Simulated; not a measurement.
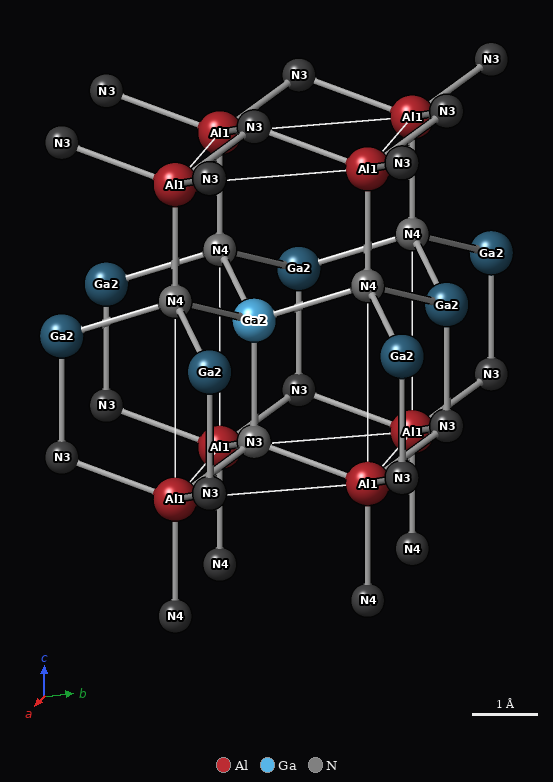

*The input geometry (ball-and-stick view of the cell of the calculation, seen slightly off an axis; neighbours outside the cell are drawn fainter; atoms are numbered from 1 in the order of the input).*

# AlGaN₂: single-point calculation

The run: single-point calculation of AlGaN₂ (P3m1, 4 atoms in the cell). Method and program: DFT, PBE, plane waves, PAW, no spin polarisation.

The structure derives from a Materials Project entry. Figures and captions count atoms from 1; the log counts them from 0 in places.

### Log
```
the run goes by scf.lower_state_search full: where its kind and settings allow, a search for a lower-energy state can add stability tests and further SCF calculations, which can take many times as long as the SCF (see the manual's entry of the key); standard usually adds fewer, off none
Engine: dft, x86_64-unknown-linux-gnu
Pseudopotentials: kind: paw
Pseudopotential: Al, paw, valence charge 3, recommended cutoff 420 eV (normal), Al.paw
Pseudopotential: Ga, paw, valence charge 13, recommended cutoff 420 eV (normal), Ga.paw
Pseudopotential: N, paw, valence charge 5, recommended cutoff 420 eV (normal), N.paw
Functional definition: PBE
  parameter kappa = 0.804
  parameter beta = 0.06672455060314922
  exchange = pbe_x(kappa = kappa, mu = beta*pi^2/3)
  correlation = pbe_c(beta = beta)
Crystal: 4 atoms, lattice volume = 42.129 Å³
Basis set: ecut = 420 eV, 833 PW (Γ), exchange–correlation on 48×48×72 points (8 copies of the dense FFT grid, shifted against one another)
Bands: 17, of which v1, the nominal top of the filled ones, is band 13 counted from 1 (12 counted from 0)
Symmetry: 6 space group operations
Space group: P3m1 (ITA 156), of the structure as read, at distance tolerance 3.5e-5 Å
k-points: 62 of 486 (time reversal used)
Non-local potential: Al, projectors of the file, l = 0: 2, l = 1: 2, l = 2: 1
Non-local potential: Ga, projectors of the file, l = 0: 2, l = 1: 2, l = 2: 3, l = 3: 1
Non-local potential: N, projectors of the file, l = 0: 2, l = 1: 2, l = 2: 1
PAW form: soft (Blöchl's): semilocal exchange-correlation on the pseudo side does not see the compensation charge
PAW one-centre angular grid: Al, 110 points (default); XC on 64 Gauss nodes
PAW one-centre angular grid: Ga, 590 points (default); XC on 64 Gauss nodes
PAW one-centre angular grid: N, 110 points (default); XC on 64 Gauss nodes
Initial density: superposition of atomic densities (neutral atoms: chi_scale 0, normalization atom), corrected by the library's trained network
Initial wavefunctions: pseudopotential atomic-orbital guess
Functional: x = pbe(κ = 0.804, μ = 0.2195149727645171), c = pbe(β = 0.06672455060314922)
SCF iter   1: F=—  HF=-5092.033384 eV  |F-HF|=—  |Δ(HF+E_count)|=         —  Δρ=1.89e-3  dr2=3.43e-3  ethr=1.77e-3  ⟨swp⟩=6.0  Hψ=5447  notcnv=0
SCF iter   2: F=—  HF=-5092.033043 eV  |F-HF|=—  |Δ(HF+E_count)|=   3.41e-4  Δρ=1.91e-3  dr2=1.37e-3  ethr=1.32e-5  ⟨swp⟩=2.3  Hψ=2427  notcnv=0
SCF iter   3: F=—  HF=-5092.032777 eV  |F-HF|=—  |Δ(HF+E_count)|=   2.66e-4  Δρ=5.22e-4  dr2=7.84e-5  ethr=5.27e-6  ⟨swp⟩=2.0  Hψ=1621  notcnv=0
SCF iter   4: F=—  HF=-5092.032685 eV  |F-HF|=—  |Δ(HF+E_count)|=   9.18e-5  Δρ=2.12e-4  dr2=1.13e-5  ethr=3.02e-7  ⟨swp⟩=3.0  Hψ=1847  notcnv=0
SCF iter   5: F=—  HF=-5092.032692 eV  |F-HF|=—  |Δ(HF+E_count)|=   7.09e-6  Δρ=8.78e-5  dr2=1.19e-6  ethr=4.35e-8  ⟨swp⟩=3.0  Hψ=1854  notcnv=0
SCF iter   6: F=-5092.032694 eV  HF=-5092.032694 eV  |F-HF|=3.61e-8  |Δ(HF+E_count)|=   2.18e-6  Δρ=1.48e-5  dr2=6.13e-8  ethr=3.85e-10  ⟨swp⟩=3.0  Hψ=4303  notcnv=0
SCF 1 converged in 6 iterations: F = -5092.032694 eV  dr2 = 6.13e-8
  greatest PAW one-centre occupation: 0.995 electrons in one spin orbital (limit 2), on the Ga atom at site 1 (counted from 0), in its partial waves of l = 2
Symmetry: 1 space group operations
k-points: 244 of 486 (time reversal used)
Initial density: read from a saved state, or passed on in memory by an earlier SCF of this step, an earlier step, the calling program or the single point that the run made first
iter 1 solved again at ethr=2.81e-8 eV; its pass at ethr=3.10e-3 eV (dr2=7.29e-6 eV) is discarded
SCF iter   1: F=—  HF=-5092.032694 eV  |F-HF|=—  |Δ(HF+E_count)|=         —  Δρ=1.48e-5  dr2=6.15e-8  ethr=2.81e-8  ⟨swp⟩=3.0  Hψ=33691  notcnv=0
SCF iter   2: F=-5092.032694 eV  HF=-5092.032694 eV  |F-HF|=1.61e-8  |Δ(HF+E_count)|=   3.98e-8  Δρ=6.75e-6  dr2=1.32e-8  ethr=2.37e-10  ⟨swp⟩=2.0  Hψ=8300  notcnv=0
SCF 2 converged in 2 iterations: F = -5092.032694 eV  dr2 = 1.32e-8
an SCF from the run's close, with 5 of the crystal's symmetry operations given up (244 k-points in place of 62), reached no lower state that the run goes on to. This is no proof of a minimum
SCF converged after 6 iterations
Free energy (F): -5092.032694 eV
Harris-Foulkes:  -5092.032694 eV  (|F-HF|=3.61e-8)
Internal energy: -5092.032694 eV  (E = F + TS)
E sigma→0 (E₀):  -5092.032694 eV
Fermi energy:    10.608991 eV
--- Per-component energies (eV) ---
  E_band       = 13.343958
  E_kinetic    = 409.976441
  E_local      = -2529.814831  (includes V_loc(G=0)·N_el)
  E_nonlocal   = 530.355554
  E_hartree    = 1153.507707
  E_xc         = -231.783966
  E_vxc        = -243.624113  (∫ρ·V_xc dr)
  E_paw        = -2715.666917  (= ΣΔE_a)
  E_vpaw       = -460.569181  (= ΣTr[D̂ρ^β])
  E_aug_tail   = 0.000076  (compensation charges beyond the density's cutoff)
  E_ewald      = -1708.606759
  E_smearing   = -0.000000  (= −TS)
  E_closure    = -0.000000  (closes the sum)
  Σ components = -5092.032694   (vs F -5092.032694, Δ=0.00e0)
--- Forces (eV/Å), atoms counted from 1 ---
  atom   1  Al     0.00000000    -0.00000000    -0.00041821
  atom   2  Ga    -0.00000000     0.00000000    -0.00123404
  atom   3  N      0.00000000    -0.00000000     0.00120937
  atom   4  N      0.00000000    -0.00000000     0.00047548
  max |Σ_I F_I| component: 3.26e-5 eV/Å
--- Stress (GPa, compression-positive) ---
       12.913368       0.000000      -0.000000
        0.000000      12.913368       0.000000
       -0.000000       0.000000      12.897930
  P = ⅓ Tr σ = 12.9082 GPa (129.082 kbar)
--- Band table (eV; the first three rows and the last of 62) ---
  k-point 0: bands = ["-6.9068", "-5.5098", "-4.1705", "-4.1705", "-3.8695", "-3.8695", "-3.1154", "2.2333", "7.8533", "7.8533", "8.9014", "9.0411", "9.0411", "12.1768", "14.8457", "18.9764", "19.8309"]
  k-point 1: bands = ["-6.8150", "-5.5615", "-4.1705", "-4.1705", "-3.8698", "-3.8698", "-3.3205", "2.6783", "7.8948", "7.8948", "8.2511", "8.9970", "8.9970", "12.7160", "14.9071", "18.8003", "19.7973"]
  k-point 2: bands = ["-6.5726", "-5.7265", "-4.1707", "-4.1707", "-3.8706", "-3.8706", "-3.6824", "3.7583", "6.9450", "7.9893", "7.9893", "8.8956", "8.8956", "13.6669", "14.9902", "18.4325", "19.4301"]
  k-point 61: bands = ["-5.6654", "-4.7697", "-4.0655", "-3.9591", "-3.8975", "-3.3032", "-2.1834", "2.8026", "3.9359", "4.6739", "4.9359", "7.6832", "7.8965", "15.8552", "16.0742", "16.4440", "16.8220"]
```

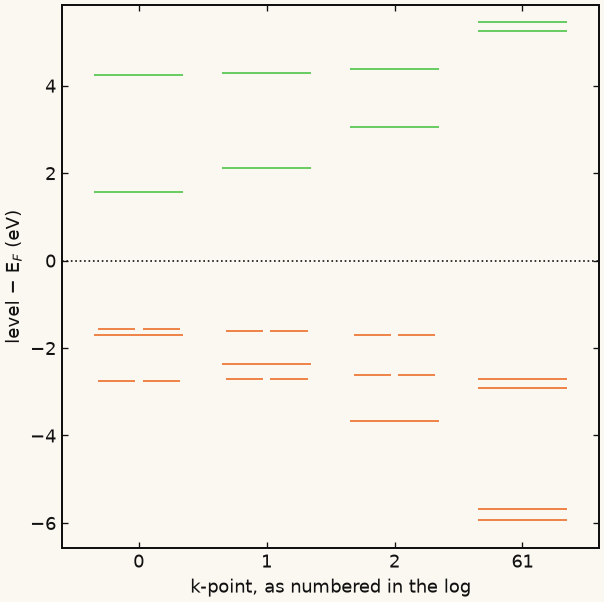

*Kohn–Sham levels near the Fermi level (dotted) at the few k-points that the log prints; levels within 0.02 eV of each other stand side by side.*

Among these points the highest filled and lowest empty levels are 3.14 eV apart, which is the gap on the mesh.

The run was set up as follows.

### Input file
```yaml
crystal:
  lattice:
    - [3.108667124, 0.0, 0.0]
    - [-1.554333562, 2.6921847013, 0.0]
    - [0.0, 0.0, 5.0338777739]
  atoms:
    - { symbol: Al, position: [0.0, 0.0, 0.9997181322] }
    - { symbol: Ga, position: [0.6666666667, 0.3333333333, 0.4970213993] }
    - { symbol: "N", position: [0.6666666667, 0.3333333333, 0.1114643332] }
    - { symbol: "N", position: [0.0, 0.0, 0.6281961451] }
basis:
  ecutwfc: 420
kpoints:
  mp_grid: { grid: [9, 9, 6] }
hamiltonian:
  xc: pbe
scf:
  occupations: { method: gaussian, width: 0.02 }
  mixing: { preconditioner: none }
  lower_state_search: full
output:
  forces: true
  eigenvalues: true
  stress: true
```

Run as:
```bash
dft run input.yaml --threads 1 --pin off --max-ram 2560MiB --backend cpu --events-out ev --progress --plain --runs-dir out
```

### Key numbers

| quantity | value |
| --- | --- |
| outcome | converged |
| space group (tolerance 0.01 Å) | P3m1 (156) |
| electrons treated | 26 |
| free energy | −5092.0327 eV |
| Fermi energy | 10.609 eV |
| gap on the k-point mesh | 3.14 eV |
| pressure | 12.91 GPa |
| largest force (length of the vector) | 0.001 eV/Å |
| hardware | 1 thread of Intel Xeon @ 2.90GHz (Ice Lake), 10 GiB of memory available, shared host |
| wall time | 43 s |
| peak memory | 0.58 GiB |

### Notes

Settings chosen away from the usual ones: scf.mixing.preconditioner set to none; scf.lower_state_search set to full. The cell is under a pressure of 12.9 GPa at this level, so it is not at its equilibrium volume.
